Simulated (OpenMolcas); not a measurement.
Run report: Ni³⁺, multiconfigurational calculation

Ni³⁺, among 6 point charges of −1.5 e at 2.14 Å, tetragonal octahedron (D4h), axial distortion 0.97, whose field is part of the energies. Computed at this level: state-averaged CASSCF, active space 7 electrons in the shell 3d, basis ANO-RCC-VDZP, DKH2 scalar Hamiltonian, spin-orbit coupling by RASSI with atomic mean-field integrals (OpenMolcas).

The input:
```
&GATEWAY
Coord
1

Ni 0.0 0.0 0.0
Basis=ANO-RCC-VDZP
Group=XYZ
NoMove
AngMom=0.0 0.0 0.0
AMFI
XField
3 Angstrom 0
2.140000 0.000000 0.000000 -1.500000
0.000000 2.140000 0.000000 -1.500000
0.000000 0.000000 2.075800 -1.500000
&SEWARD
&RASSCF
FileOrb=start.orb
Symmetry=1
Spin=4
nActEl=7 0 0
Inactive=3 6
Ras2=5 0
CIRoot=10 10 1
SDav=10
CIMx=300
Iter=120 100
PrWF=0.3
OrbListing=Nothing
MaxOrb=0
>>> COPY $Project.JobIph JOB001
&RASSCF
FileOrb=start.orb
Symmetry=1
Spin=2
nActEl=7 0 0
Inactive=3 6
Ras2=5 0
CIRoot=40 40 1
SDav=40
CIMx=300
Iter=120 100
PrWF=0.3
OrbListing=Nothing
MaxOrb=0
>>> COPY $Project.JobIph JOB002
&RASSI
NrOfJobIphs=2 10 40
1 2 3 4 5 6 7 8 9 10
1 2 3 4 5 6 7 8 9 10 11 12 13 14 15 16 17 18 19 20 21 22 23 24 25 26 27
28 29 30 31 32 33 34 35 36 37 38 39 40
IphNames
JOB001
JOB002
EJob
SpinOrbit
DIPRint=1.0
SOCoupling=1000.0
Subsets=2
Property=9
'ANGMOM' 1 'ANGMOM' 2 'ANGMOM' 3 'MLTPL  1' 1 'MLTPL  1' 2 'MLTPL  1' 3
'AMFI' 1 'AMFI' 2 'AMFI' 3
SOProperty=3
'ANGMOM' 1 'ANGMOM' 2 'ANGMOM' 3
```

The file start.orb holds starting orbitals from an earlier step. A driver script formed the levels outside the program, from RASSI's spin-orbit matrix and the active-space energies, averaged over the components of each term or state.

Launched with:
```bash
OMP_NUM_THREADS=1 MOLCAS_MEM=1689 MOLCAS_PROJECT=a pymolcas a.inp > a.log  # once for each step of the input, in one work folder
```

Log (extracts):
```
--- SEWARD ---
Basis set label: NI.ANO-RCC...5S4P2D1F.

      Electronic valence basis set:
      ------------------
      Associated Effective Charge  28.000000 au
      Associated Actual Charge     28.000000 au
      Nuclear Model: Point charge

      Shell  nPrim  nBasis  Cartesian Spherical Contaminant
         s      21       5        X
         p      15       4        X
         d      10       2                 X
         f       6       1                 X
                  Relativistic Douglas-Kroll-Hess integrals:
                    - DKH order of Hamiltonian: 2
                    - DKH order of Properties : 0
                  Atomic mean-field integrals
--- RASSCF ---
Wave function specifications:
      -----------------------------

      Number of closed shell electrons          18
      Number of electrons in active shells       7
      Max number of holes in RAS1 space          0
      Max nr of electrons in RAS3 space          0
      Number of inactive orbitals                9
      Number of active orbitals                  5
      Number of secondary orbitals              20
      Spin quantum number                      1.5
      State symmetry                             1
Orbital specifications:
      -----------------------

      Symmetry species                           1   2
                                                ag  au
      Frozen orbitals                            0   0
      Inactive orbitals                          3   6
      Active orbitals                            5   0
      RAS1 orbitals                              0   0
      RAS2 orbitals                              5   0
      RAS3 orbitals                              0   0
      Secondary orbitals                         7  13
      Deleted orbitals                           0   0
      Number of basis functions                 15  19
      Number of CSFs                            10
      Number of root(s) required                10
      Iter CI   SX   CI       RASSCF       Energy    max ROT     max BLB   max BLB  Level Ln srch  Step   QN
          iter iter root      energy       change     param      element    value   shift minimum  type update
 Nr of preliminary CI iterations:   1
      Total energies have been shifted. Add                -1000.00 au
        1   1    5    0  -523.27182145    0.00E+00  -1.63E-01*   6  13 1  6.51E-01*  0.00   0.00    SX    NO
        2   1    6    0  -523.58244767   -3.11E-01*  7.98E-02    5  11 2  4.31E-01*  0.00   0.00    SX    NO
        3   1    5    0  -523.62272786   -4.03E-02*  6.33E-02    6  12 2 -2.31E-01*  0.00   0.00    SX    NO
        4   1    5    0  -523.64436588   -2.16E-02* -4.71E-02    5  11 2  1.83E-01*  0.00   0.00    SX    NO
        5   1    5    0  -523.65311126   -8.75E-03* -1.89E-02    6  12 2 -1.38E-01*  0.00   0.56    LS   YES
        6   1    4    0  -523.66769449   -1.46E-02*  2.18E-03    6  13 1  1.05E-02*  0.00   1.09    QN   YES
        7   1    4    0  -523.66781192   -1.17E-04*  5.33E-05    5  11 2  8.59E-04*  0.00   0.98    QN   YES
        8   1    3    0  -523.66781215   -2.32E-07* -7.85E-06    4  10 2  9.36E-05   0.00   1.12    QN   YES
        9   1    2    0  -523.66781216   -3.83E-09   3.47E-07    8  15 1  1.38E-06   0.00   1.01    QN   YES
      Convergence after  9 iterations
       10   1    2    0  -523.66781216   -3.18E-12   3.47E-07    4  10 2 -1.26E-07   0.00   1.01    QN   YES
      Natural orbitals and occupation numbers for root  1
      sym 1:   1.914176   1.914176   1.000000   1.085824   1.085824
      Natural orbitals and occupation numbers for root  2
      sym 1:   1.914176   1.085824   1.085824   1.914176   1.000000
      Natural orbitals and occupation numbers for root  3
      sym 1:   1.183427   1.816573   1.000000   1.816573   1.183427
::    RASSCF root number  1 Total energy:  -1523.70242795
::    RASSCF root number  2 Total energy:  -1523.70242795
::    RASSCF root number  3 Total energy:  -1523.70165067
::    RASSCF root number  4 Total energy:  -1523.69512702
::    RASSCF root number  5 Total energy:  -1523.69512702
::    RASSCF root number  6 Total energy:  -1523.69460394
::    RASSCF root number  7 Total energy:  -1523.68611144
::    RASSCF root number  8 Total energy:  -1523.60232490
::    RASSCF root number  9 Total energy:  -1523.59916034
::    RASSCF root number 10 Total energy:  -1523.59916034
--- RASSCF ---
Wave function specifications:
      -----------------------------

      Number of closed shell electrons          18
      Number of electrons in active shells       7
      Max number of holes in RAS1 space          0
      Max nr of electrons in RAS3 space          0
      Number of inactive orbitals                9
      Number of active orbitals                  5
      Number of secondary orbitals              20
      Spin quantum number                      0.5
      State symmetry                             1
Orbital specifications:
      -----------------------

      Symmetry species                           1   2
                                                ag  au
      Frozen orbitals                            0   0
      Inactive orbitals                          3   6
      Active orbitals                            5   0
      RAS1 orbitals                              0   0
      RAS2 orbitals                              5   0
      RAS3 orbitals                              0   0
      Secondary orbitals                         7  13
      Deleted orbitals                           0   0
      Number of basis functions                 15  19
      Number of CSFs                            40
      Number of root(s) required                40
      Iter CI   SX   CI       RASSCF       Energy    max ROT     max BLB   max BLB  Level Ln srch  Step   QN
          iter iter root      energy       change     param      element    value   shift minimum  type update
 Nr of preliminary CI iterations:   1
      Total energies have been shifted. Add                -1000.00 au
        1   1    4    0  -523.52828437    0.00E+00   5.23E-03    4  11 1 -1.51E-02*  0.00   0.00    SX    NO
        2   1    5    0  -523.52851666   -2.32E-04*  3.09E-03    6  12 2 -1.66E-02*  0.00   0.00    SX    NO
        3   1    4    0  -523.52857514   -5.85E-05* -2.64E-03    6  12 2  1.10E-02*  0.00   0.00    SX    NO
        4   1    4    0  -523.52861001   -3.49E-05* -2.09E-03    6  12 2 -9.13E-03*  0.00   0.00    SX    NO
        5   1    4    0  -523.52863265   -2.26E-05*  9.24E-04    6  12 2  7.26E-03*  0.00   0.56    LS   YES
        6   1    3    0  -523.52867283   -4.02E-05* -6.26E-06    4  11 1 -2.89E-05   0.00   1.01    QN   YES
        7   1    3    0  -523.52867283   -1.32E-09  -2.98E-07    6  12 2 -3.30E-06   0.00   1.04    QN   YES
      Convergence after  7 iterations
        8   1    3    0  -523.52867283   -6.37E-12  -2.98E-07    6  12 2 -4.92E-07   0.00   1.04    QN   YES
      Natural orbitals and occupation numbers for root  1
      sym 1:   1.698207   1.621677   0.736748   1.698207   1.245161
      Natural orbitals and occupation numbers for root  2
      sym 1:   1.732089   1.591083   0.825471   1.591083   1.260275
      Natural orbitals and occupation numbers for root  3
      sym 1:   1.420826   1.543174   1.079755   1.543174   1.413071
::    RASSCF root number  1 Total energy:  -1523.60324670
::    RASSCF root number  2 Total energy:  -1523.60216272
::    RASSCF root number  3 Total energy:  -1523.60142015
::    RASSCF root number  4 Total energy:  -1523.60103157
::    RASSCF root number  5 Total energy:  -1523.60103157
::    RASSCF root number  6 Total energy:  -1523.60070797
::    RASSCF root number  7 Total energy:  -1523.60070797
::    RASSCF root number  8 Total energy:  -1523.59966055
::    RASSCF root number  9 Total energy:  -1523.59841604
::    RASSCF root number 10 Total energy:  -1523.57111400
::    RASSCF root number 11 Total energy:  -1523.57111400
::    RASSCF root number 12 Total energy:  -1523.57067633
::    RASSCF root number 13 Total energy:  -1523.56947376
::    RASSCF root number 14 Total energy:  -1523.56947376
::    RASSCF root number 15 Total energy:  -1523.56904385
::    RASSCF root number 16 Total energy:  -1523.56818588
::    RASSCF root number 17 Total energy:  -1523.56814664
::    RASSCF root number 18 Total energy:  -1523.56716877
::    RASSCF root number 19 Total energy:  -1523.56673302
::    RASSCF root number 20 Total energy:  -1523.56673302
::    RASSCF root number 21 Total energy:  -1523.56242640
::    RASSCF root number 22 Total energy:  -1523.56164517
::    RASSCF root number 23 Total energy:  -1523.56164517
::    RASSCF root number 24 Total energy:  -1523.55679837
::    RASSCF root number 25 Total energy:  -1523.55578804
::    RASSCF root number 26 Total energy:  -1523.55517538
::    RASSCF root number 27 Total energy:  -1523.55409649
::    RASSCF root number 28 Total energy:  -1523.55409649
::    RASSCF root number 29 Total energy:  -1523.47284436
::    RASSCF root number 30 Total energy:  -1523.47235716
--- RASSI ---
SPIN-FREE ENERGIES:
  (Shifted by EMIN (a.u.) =      -1523.7024279529)

 SF State       Relative EMIN(au)   Rel lowest level(eV)    D:o, cm**(-1)      L_eff

     1             0.0000000000        0.0000000000              0.0000         3.0
     2             0.0000000000        0.0000000000              0.0000         3.0
     3             0.0007772851        0.0211510049            170.5944         3.0
     4             0.0073009335        0.1986685207           1602.3697         3.0
     5             0.0073009335        0.1986685207           1602.3697         3.0
     6             0.0078240090        0.2129021320           1717.1715         3.0
     7             0.0163165083        0.4439948088           3581.0596         3.0
    11             0.0991812560        2.6988594658          21767.7696         4.0
     8             0.1001030530        2.7239428389          21970.0806         1.0
    12             0.1002652354        2.7283560480          22005.6756         4.0
    13             0.1010078002        2.7485622662          22168.6497         4.0
    14             0.1013963808        2.7591360828          22253.9333         4.0
    15             0.1013963808        2.7591360828          22253.9333         4.0
    16             0.1017199878        2.7679418763          22324.9568         4.0
    17             0.1017199878        2.7679418763          22324.9568         4.0
    18             0.1027674049        2.7964435496          22554.8383         4.0
     9             0.1032676110        2.8100548507          22664.6209         1.0
    10             0.1032676110        2.8100548507          22664.6209         1.0
    19             0.1040119113        2.8303082918          22827.9759         4.0
    20             0.1313139513        3.5732346484          28820.0811         3.1
    21             0.1313139513        3.5732346484          28820.0811         3.1
    22             0.1317516261        3.5851443856          28916.1396         3.4
    23             0.1329541937        3.6178679169          29180.0726         4.9
    24             0.1329541937        3.6178679169          29180.0726         4.9
    25             0.1333841068        3.6295664505          29274.4277         4.8
    26             0.1342420727        3.6529128900          29462.7294         4.9
    27             0.1342813127        3.6539806657          29471.3416         4.9
    28             0.1352591795        3.6805897763          29685.9586         4.9
    29             0.1356949304        3.6924471638          29781.5948         4.5
    30             0.1356949304        3.6924471638          29781.5948         4.5
    31             0.1400015515        3.8096362939          30726.7889         3.8
    32             0.1407827790        3.8308945748          30898.2485         4.3
    33             0.1407827790        3.8308945748          30898.2485         4.3
    34             0.1456295813        3.9627827855          31961.9987         2.1
    35             0.1466399174        3.9902754304          32183.7418         2.1
    36             0.1472525699        4.0069465565          32318.2035         2.3
    37             0.1483314611        4.0363046817          32554.9928         2.4
    38             0.1483314611        4.0363046817          32554.9928         2.4
    39             0.2295835947        6.2472878718          50387.7748         3.0
    40             0.2300707928        6.2605452076          50494.7024         3.0
Eigenvalues of complex Hamiltonian:
   -----------------------------------
  (Shifted by EMIN (a.u.) =      -1523.7024279529)

 SO State       Relative EMIN(au)   Rel lowest level(eV)    D:o, cm**(-1)     J-value

     1            -0.0049090507        0.0000000000              0.0000         2.9
     2            -0.0049090507        0.0000000000              0.0000         2.9
     3            -0.0034491147        0.0397268840            320.4189         3.2
     4            -0.0034491147        0.0397268840            320.4189         3.2
     5            -0.0029257402        0.0539686290            435.2863         4.0
     6            -0.0029257402        0.0539686290            435.2863         4.0
     7            -0.0006176655        0.1167745413            941.8502         3.1
     8            -0.0006176655        0.1167745413            941.8502         3.1
     9            -0.0001668125        0.1290428766           1040.8010         3.4
    10            -0.0001668125        0.1290428766           1040.8010         3.4
    11             0.0021726878        0.1927039238           1554.2620         2.5
    12             0.0021726878        0.1927039238           1554.2620         2.5
    13             0.0067011904        0.3159307561           2548.1534         3.2
    14             0.0067011904        0.3159307561           2548.1534         3.2
    15             0.0068355488        0.3195868343           2577.6417         3.0
    16             0.0068355488        0.3195868343           2577.6417         3.0
    17             0.0072188899        0.3300180770           2661.7753         2.5
    18             0.0072188899        0.3300180770           2661.7753         2.5
    19             0.0088770089        0.3751377941           3025.6904         2.1
    20             0.0088770089        0.3751377941           3025.6904         2.1
    21             0.0097208607        0.3981001701           3210.8944         2.2
    22             0.0097208607        0.3981001701           3210.8944         2.2
    23             0.0097481024        0.3988414559           3216.8733         1.9
    24             0.0097481024        0.3988414559           3216.8733         1.9
    25             0.0181807209        0.6283046935           5067.6191         1.9
    26             0.0181807209        0.6283046935           5067.6191         1.9
    27             0.0182656529        0.6306158111           5086.2595         2.1
    28             0.0182656529        0.6306158111           5086.2595         2.1
    29             0.0968658788        2.7694369181          22337.0151         3.8
    30             0.0968658788        2.7694369181          22337.0151         3.8
    31             0.0975558314        2.7882114839          22488.4422         3.3
    32             0.0975558314        2.7882114839          22488.4422         3.3
    33             0.0987567295        2.8208895874          22752.0089         4.1
    34             0.0987567295        2.8208895874          22752.0089         4.1
    35             0.0988749716        2.8241071174          22777.9600         2.4
    36             0.0988749716        2.8241071174          22777.9600         2.4
    37             0.0988772966        2.8241703843          22778.4703         2.1
    38             0.0988772966        2.8241703843          22778.4703         2.1
    39             0.0994266679        2.8391195387          22899.0434         3.3
    40             0.0994266679        2.8391195387          22899.0434         3.3
    41             0.1012678335        2.8892202085          23303.1325         1.2
Weights of the five most important spin-orbit-free states for each spin-orbit state.

 SO State  Total energy (au)           Spin-free states, spin, and weights
 -------------------------------------------------------------------------------------------------------
    1        -0.004909       1 1.5  0.3967    2 1.5  0.3967    3 1.5  0.1701    4 1.5  0.0143    5 1.5  0.0143
    2        -0.004909       1 1.5  0.3967    2 1.5  0.3967    3 1.5  0.1701    4 1.5  0.0143    5 1.5  0.0143
    3        -0.003449       2 1.5  0.3263    1 1.5  0.3263    3 1.5  0.2189    4 1.5  0.0444    5 1.5  0.0444
    4        -0.003449       1 1.5  0.3263    2 1.5  0.3263    3 1.5  0.2189    4 1.5  0.0444    5 1.5  0.0444
    5        -0.002926       3 1.5  0.3737    2 1.5  0.2268    1 1.5  0.2268    6 1.5  0.0800    5 1.5  0.0449
    6        -0.002926       3 1.5  0.3737    1 1.5  0.2268    2 1.5  0.2268    6 1.5  0.0800    5 1.5  0.0449
    7        -0.000618       3 1.5  0.3689    2 1.5  0.1722    1 1.5  0.1722    5 1.5  0.1129    4 1.5  0.1129
    8        -0.000618       3 1.5  0.3689    1 1.5  0.1722    2 1.5  0.1722    4 1.5  0.1129    5 1.5  0.1129
    9        -0.000167       1 1.5  0.2528    2 1.5  0.2528    3 1.5  0.1842    6 1.5  0.1073    5 1.5  0.0921
   10        -0.000167       1 1.5  0.2528    2 1.5  0.2528    3 1.5  0.1842    6 1.5  0.1073    5 1.5  0.0921
   11         0.002173       1 1.5  0.3098    2 1.5  0.3098    3 1.5  0.2961    4 1.5  0.0338    5 1.5  0.0338
   12         0.002173       2 1.5  0.3098    1 1.5  0.3098    3 1.5  0.2961    4 1.5  0.0338    5 1.5  0.0338
```

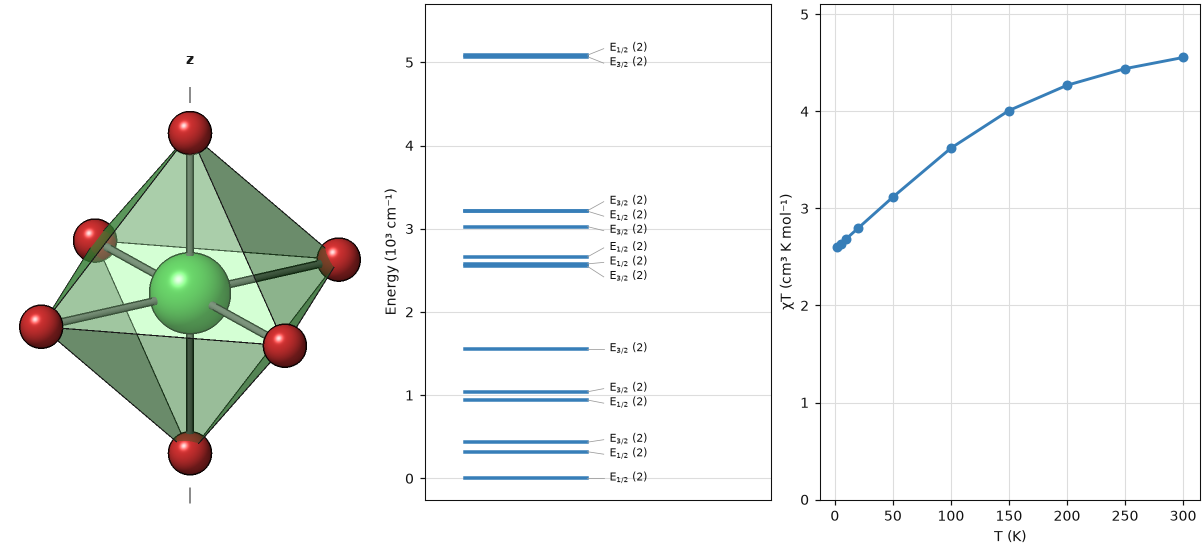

Figure 1. Ni³⁺ (3d⁷) among 6 point charges of −1.5 e at 2.14 Å, arranged as: tetragonal octahedron (D4h), axial distortion 0.97, with its levels and susceptibility. Labels give the representation in O, Td, D4 or D3 as the site allows (double group for half-integer spin) where it could be assigned and, in brackets, the degeneracy; spin-free states, where drawn, share the zero of the spin-orbit levels. Powder susceptibility by Van Vleck's formula. The ground level is E₁/₂, a Kramers doublet, 100 % from states of spin multiplicity 4. Its principal g values are 3.27, 3.27 and 7.83, easy-axis. The next level lies at 320 cm⁻¹ (E₁/₂). χT is 2.60 cm³ K mol⁻¹ at 2 K and 4.56 at 300 K, an effective moment of 6.04 μB.

Key numbers:

| quantity | value |
| --- | --- |
| outcome | converged |
| energy of the lowest spin-free term | −1523.70243 hartree |
| energy of the lowest spin-orbit level | −1523.70734 hartree |
| largest spread among components of a term | 0.0 cm⁻¹ |
| hardware | 1 thread of Arm Neoverse V1, 24 GiB of memory available, shared host |
| wall time | 10 s |
| peak memory | 0.35 GiB |

Remarks:

Without dynamic correlation the splittings between terms come out too large, often by 20 to 50 %. To bear in mind: point charges lack covalency, field too small at true ligand charges; small active space favours high spin, ground spin may be wrong.
